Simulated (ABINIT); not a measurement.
# LiBr (Fm-3m): a self-consistent loop beyond G0W0, cycle by cycle, part 3 of 3

Aim: iterate the self-energy on LiBr (Fm-3m) and follow the gap from cycle to cycle.

ABINIT 10.8.3; PBE and many-body steps on it, plane waves. Known limits of the many-body steps: not at the basis limit; no spin-orbit coupling; coarse k mesh.

So far. Step 11 (QSGW, cycle 3): Against the cycle before, the gap moves by +0.154 eV.

## (14) QSGW, cycle 4

This step: QSGW on PBE, plane waves, norm-conserving pseudopotentials.

The input, run.abi:

```
acell 3*1.0 Angstrom
rprim 
  0.000000000000 2.750650000000 2.750650000000
  2.750650000000 0.000000000000 2.750650000000
  2.750650000000 2.750650000000 0.000000000000
ntypat 2
znucl 3 35
natom 2
typat 1 2
xred 
  0.000000000000 0.000000000000 0.000000000000
  0.500000000000 0.500000000000 0.500000000000
pp_dirpath "pseudos"
pseudos "Li.upf, Br.upf"
ecut 33
ngkpt 4 4 4
nshiftk 1
shiftk 0 0 0
kptopt 1
chksymbreak 0
istwfk *1
occopt 1
irdwfk 1
optdriver 4
nband 141
gwcalctyp 28
ecutsigx 33
symsigma 0
nkptgw 8
kptgw 
  0.0000000000 0.0000000000 0.0000000000
  0.2500000000 0.0000000000 0.0000000000
  0.5000000000 0.0000000000 0.0000000000
  0.2500000000 0.2500000000 0.0000000000
  0.5000000000 0.2500000000 0.0000000000
  -0.2500000000 0.2500000000 0.0000000000
  0.5000000000 0.5000000000 0.0000000000
  -0.2500000000 0.5000000000 0.2500000000
bdgw 
  1 15
  1 15
  1 15
  1 15
  1 15
  1 15
  1 15
  1 15
ecuteps 7
irdscr 1
ppmodel 1
irdqps 1
rhoqpmix 0.3
indata_prefix "in"
outdata_prefix "out"
tmpdata_prefix "tmp"
```

On the command line:

```sh
$ OMP_NUM_THREADS=1 mpirun -n 8 abinit run.abi > log
```

What it wrote:

```text
.Version 10.8.3 of ABINIT. v10.8.2 released Aug 2026.

 Symmetries : space group Fm -3 m (#225); Bravais cF (face-center cubic)
[... echo of the input left out ...]
== DATASET  1 ==================================================================
-   mpi_nproc: 8, omp_nthreads: 1 (-1 if OMP is not activated)

--- !DatasetInfo
iteration_state: {dtset: 1, }
dimensions: {natom: 2, nkpt: 8, mband: 141, nsppol: 1, nspinor: 1, nspden: 1, mpw: 2637, }
cutoff_energies: {ecut:  33.0, pawecutdg:  -1.0, }
[...]
.  kptgw no:  3; Maximum DeltaE = (  -0.291  -0.067) for band index:  2
[...]
.  kptgw no:  7; Maximum DeltaE = (  -0.072  -0.097) for band index:  2
.  kptgw no:  8; Maximum DeltaE = (  -0.133  -0.042) for band index:  2

== END DATASET(S) ==============================================================
================================================================================

 -outvars: echo values of variables after computation  --------
           etotal      0.0000000000E+00
            nband         141
             nkpt           8
          spgroup         225
 [... the other variables as echoed above ...]

 Calculation completed.
```

The job ended after 2.5 min (8 MPI ranks of AMD EPYC 7R43, shared host; peak memory 2.3 GiB; 20 min of CPU time).

Numbers from this step:

```
quasiparticle gap on the mesh                         : 8.127 eV
gap of the density functional on the mesh             : 4.938 eV
k of the valence top                                  : 0, 0, 0
k of the conduction bottom                            : 0, 0, 0
least direct quasiparticle gap on the computed points : 8.127 eV
```

Against the cycle before, the gap moves by +0.034 eV.

## (15) Screening, 4×4×4 mesh, 141 bands, screening to 190.5 eV

This step: RPA screening on PBE, plane waves, norm-conserving pseudopotentials.

The input, run.abi:

```
acell 3*1.0 Angstrom
rprim 
  0.000000000000 2.750650000000 2.750650000000
  2.750650000000 0.000000000000 2.750650000000
  2.750650000000 2.750650000000 0.000000000000
ntypat 2
znucl 3 35
natom 2
typat 1 2
xred 
  0.000000000000 0.000000000000 0.000000000000
  0.500000000000 0.500000000000 0.500000000000
pp_dirpath "pseudos"
pseudos "Li.upf, Br.upf"
ecut 33
ngkpt 4 4 4
nshiftk 1
shiftk 0 0 0
kptopt 1
chksymbreak 0
istwfk *1
occopt 1
irdwfk 1
optdriver 3
nband 141
ecuteps 7
inclvkb 2
awtr 1
symchi 1
gwcalctyp 28
mbpt_sciss 3.364 eV
nqptdm 1
qptdm 
  0 0 0
indata_prefix "in"
outdata_prefix "out"
tmpdata_prefix "tmp"
```

What it wrote:

```text
.Version 10.8.3 of ABINIT. v10.8.2 released Aug 2026.

 Symmetries : space group Fm -3 m (#225); Bravais cF (face-center cubic)
[... echo of the input left out ...]
== DATASET  1 ==================================================================
-   mpi_nproc: 8, omp_nthreads: 1 (-1 if OMP is not activated)

--- !DatasetInfo
iteration_state: {dtset: 1, }
dimensions: {natom: 2, nkpt: 8, mband: 141, nsppol: 1, nspinor: 1, nspden: 1, mpw: 2637, }
cutoff_energies: {ecut:  33.0, pawecutdg:  -1.0, }
[...]
[... chi0 elements left out ...]
 For q-point:  0.000010 0.000020 0.000030
  dielectric constant =   2.7151
  dielectric constant without local fields =   3.0986

  Average fulfillment of the sum rule on Im[epsilon] for q-point    1 :     99.37  [%]
[... wings left out ...]
== END DATASET(S) ==============================================================
================================================================================

 -outvars: echo values of variables after computation  --------
           etotal      0.0000000000E+00
            nband         141
             nkpt           8
          spgroup         225
 [... the other variables as echoed above ...]

 Calculation completed.
```

Run time: 3 s. Hardware: 8 MPI ranks; peak memory 0.58 GiB; 22 s of CPU time.

Numbers from this step:

```yaml
eps_infinity_with_local_fields_on_this_mesh_along_the_program_s_q_direction: 2.715
the_same_without_local_fields: 3.099
plasma_frequency: 18.20 eV
plane_waves_in_the_screening_matrix: 259
```

This screening uses the functional's bands under a rigid shift, the mean opening of the cycle before.

## (16) Screening, 4×4×4 mesh, 141 bands, screening to 190.5 eV

This step: RPA screening on PBE from quasiparticle energies and orbitals, plane waves, norm-conserving pseudopotentials.

run.abi, as its differences from that of step 15:

```diff
@@ -29,7 +29,13 @@
 symchi 1
+irdqps 1
 gwcalctyp 28
-mbpt_sciss 3.364 eV
-nqptdm 1
+nqptdm 7
 qptdm 
-  0 0 0
+  0.2500000000 0.0000000000 0.0000000000
+  0.5000000000 0.0000000000 0.0000000000
+  0.2500000000 0.2500000000 0.0000000000
+  0.5000000000 0.2500000000 0.0000000000
+  -0.2500000000 0.2500000000 0.0000000000
+  0.5000000000 0.5000000000 0.0000000000
+  -0.2500000000 0.5000000000 0.2500000000
 indata_prefix "in"
```

The input, mrgscr.stdin:

```
2
merged
q0_SCR
out_SCR
1
```

On the command line:

```sh
$ OMP_NUM_THREADS=1 mpirun -n 8 abinit run.abi > log; mrgscr < mrgscr.stdin
```

What it wrote:

```text
.Version 10.8.3 of ABINIT. v10.8.2 released Aug 2026.

 Symmetries : space group Fm -3 m (#225); Bravais cF (face-center cubic)
[... echo of the input left out ...]
== DATASET  1 ==================================================================
-   mpi_nproc: 8, omp_nthreads: 1 (-1 if OMP is not activated)

--- !DatasetInfo
iteration_state: {dtset: 1, }
dimensions: {natom: 2, nkpt: 8, mband: 141, nsppol: 1, nspinor: 1, nspden: 1, mpw: 2637, }
cutoff_energies: {ecut:  33.0, pawecutdg:  -1.0, }
[...]
q-point number  1        q = ( 0.250000, 0.000000, 0.000000) [r.l.u.]
--------------------------------------------------------------------------------
[... chi0 elements left out ...]
  Average fulfillment of the sum rule on Im[epsilon] for q-point    2 :    115.95  [%]

--------------------------------------------------------------------------------
  q-point number  2        q = ( 0.500000, 0.000000, 0.000000) [r.l.u.]
--------------------------------------------------------------------------------
[... chi0 elements left out ...]
  Average fulfillment of the sum rule on Im[epsilon] for q-point    3 :    108.29  [%]

 [... 5 further q-points ...]
```

Run time: 7.6 s. Hardware: 8 MPI ranks; peak memory 1.1 GiB; 59 s of CPU time.

Numbers from this step:

| Quantity | Value |
| --- | --- |
| plasma frequency | 18.20 eV |
| plane waves in the screening matrix | 259 |

This screening reads the quasiparticle levels of the cycle before.

## (17) QSGW, cycle 5

This step: QSGW on PBE, plane waves, norm-conserving pseudopotentials.

run.abi, as its differences from that of step 16:

```diff
@@ -23,12 +23,10 @@
 irdwfk 1
-optdriver 3
+optdriver 4
 nband 141
-ecuteps 7
-inclvkb 2
-awtr 1
-symchi 1
-irdqps 1
 gwcalctyp 28
-nqptdm 7
-qptdm 
+ecutsigx 33
+symsigma 0
+nkptgw 8
+kptgw 
+  0.0000000000 0.0000000000 0.0000000000
   0.2500000000 0.0000000000 0.0000000000
@@ -40,2 +38,16 @@
   -0.2500000000 0.5000000000 0.2500000000
+bdgw 
+  1 15
+  1 15
+  1 15
+  1 15
+  1 15
+  1 15
+  1 15
+  1 15
+ecuteps 7
+irdscr 1
+ppmodel 1
+irdqps 1
+rhoqpmix 0.3
 indata_prefix "in"
```

On the command line:

```sh
$ OMP_NUM_THREADS=1 mpirun -n 8 abinit run.abi > log
```

What it wrote:

```text
.Version 10.8.3 of ABINIT. v10.8.2 released Aug 2026.

 Symmetries : space group Fm -3 m (#225); Bravais cF (face-center cubic)
[... echo of the input left out ...]
== DATASET  1 ==================================================================
-   mpi_nproc: 8, omp_nthreads: 1 (-1 if OMP is not activated)

--- !DatasetInfo
iteration_state: {dtset: 1, }
dimensions: {natom: 2, nkpt: 8, mband: 141, nsppol: 1, nspinor: 1, nspden: 1, mpw: 2637, }
cutoff_energies: {ecut:  33.0, pawecutdg:  -1.0, }
[...]
.  kptgw no:  3; Maximum DeltaE = (   0.165  -0.077) for band index:  2
[...]
.  kptgw no:  7; Maximum DeltaE = (   0.002  -0.073) for band index:  2
.  kptgw no:  8; Maximum DeltaE = (   0.029  -0.042) for band index:  2

== END DATASET(S) ==============================================================
================================================================================

 -outvars: echo values of variables after computation  --------
           etotal      0.0000000000E+00
            nband         141
             nkpt           8
          spgroup         225
 [... the other variables as echoed above ...]

 Calculation completed.
```

Wall time 2.5 min (8 MPI ranks); peak memory 2.1 GiB; 20 min of CPU time.

This step gave:

| Quantity | Value |
| --- | --- |
| quasiparticle gap on the mesh | 8.126 eV |
| gap of the density functional on the mesh | 4.938 eV |
| k of the valence top | 0, 0, 0 |
| k of the conduction bottom | 0, 0, 0 |
| least direct quasiparticle gap on the computed points | 8.126 eV |

Against the cycle before, the gap moves by −0.001 eV.

## (18) Side by side

Times are wall times on 8 MPI ranks of AMD EPYC 7R43, shared host, good to a factor of about two. A run's time includes the screening step that it read.

| run | mesh | bands | screening cutoff (eV) | DFT gap (eV) | gap on the mesh (eV) | direct (eV) | ε∞ used | time |
| --- | --- | --- | --- | --- | --- | --- | --- | --- |
| G0W0 | 4×4×4 | 141 | 190.5 | 4.938 | 7.073 | 7.073 | 3.34 | 14 s |
| QSGW, cycle 1 | 4×4×4 | 141 | 190.5 | 4.938 | 7.559 | 7.559 | 3.34 | 2.6 min |
| QSGW, cycle 2 | 4×4×4 | 141 | 190.5 | 4.938 | 7.939 | 7.939 | 2.79 | 2.6 min |
| QSGW, cycle 3 | 4×4×4 | 141 | 190.5 | 4.938 | 8.093 | 8.093 | 2.74 | 2.6 min |
| QSGW, cycle 4 | 4×4×4 | 141 | 190.5 | 4.938 | 8.127 | 8.127 | 2.72 | 2.6 min |
| QSGW, cycle 5 | 4×4×4 | 141 | 190.5 | 4.938 | 8.126 | 8.126 | 2.72 | 2.6 min |

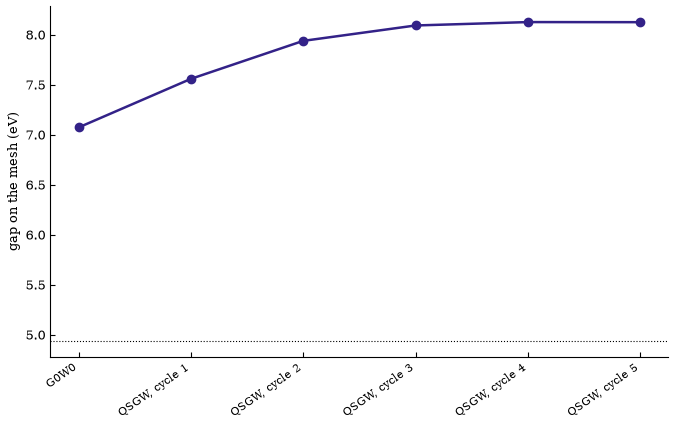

The gap through the cycles; the dotted line is the starting gap.

## (19) Summary of results

| Property | Result |
| --- | --- |
| G0W0 | 7.073 eV |
| QSGW, cycle 1 | 7.559 eV |
| QSGW, cycle 2 | 7.939 eV |
| QSGW, cycle 3 | 8.093 eV |
| QSGW, cycle 4 | 8.127 eV |
| QSGW, cycle 5 | 8.126 eV |
| known limits | not at the basis limit; no spin-orbit coupling; coarse k mesh |

What this shows: Only the bands that the input lists are updated; the others, empty or deep, keep the functional's energies or take a rigid shift. QSGW ends at 8.13 eV, +1.05 eV from G0W0, after 5 cycles that took 13 min beside the first screening; the last moved the gap by 0.001 eV. Bands and cutoff are finite, so the gap is not at the basis limit. The miss can reach some tenths of an eV and take either sign; the mesh is an error of its own. The 4×4×4 mesh is coarse for this cell, which bears on the long-range parts of exchange and screening. In the updated screening the q = 0 part is built from Kohn-Sham bands under a rigid shift, the other q from the quasiparticle levels. The many-body steps are scalar-relativistic: spin-orbit coupling is not in them.

[Paths, hosts, dates, memory and timing lines, banners, echoed tables and standing remarks are left out of the program output.]

[Logs are printed without paths, hosts, clocks, repeated set-up lines and the standing remarks that a program may print on its own settings, such as how far it seeks lower states.]

[Runs of the session that timed out or met a known fault of the program may be left out.]

[Hosts, paths, dates, database ids (printed as entryN), source tags and the programs' standing remarks are cut or masked in the printed files.]

[G0W0 gaps are taken among the corrected bands and points alone; a level outside them can change the order at an edge.]

[Where the unnamed code stands beside ABINIT at settings called matched, ABINIT's density can come from a denser mesh and the files from another edition; pairs whose starting gaps differed by over 0.03 eV were left out, so agreement reads better than it is.]
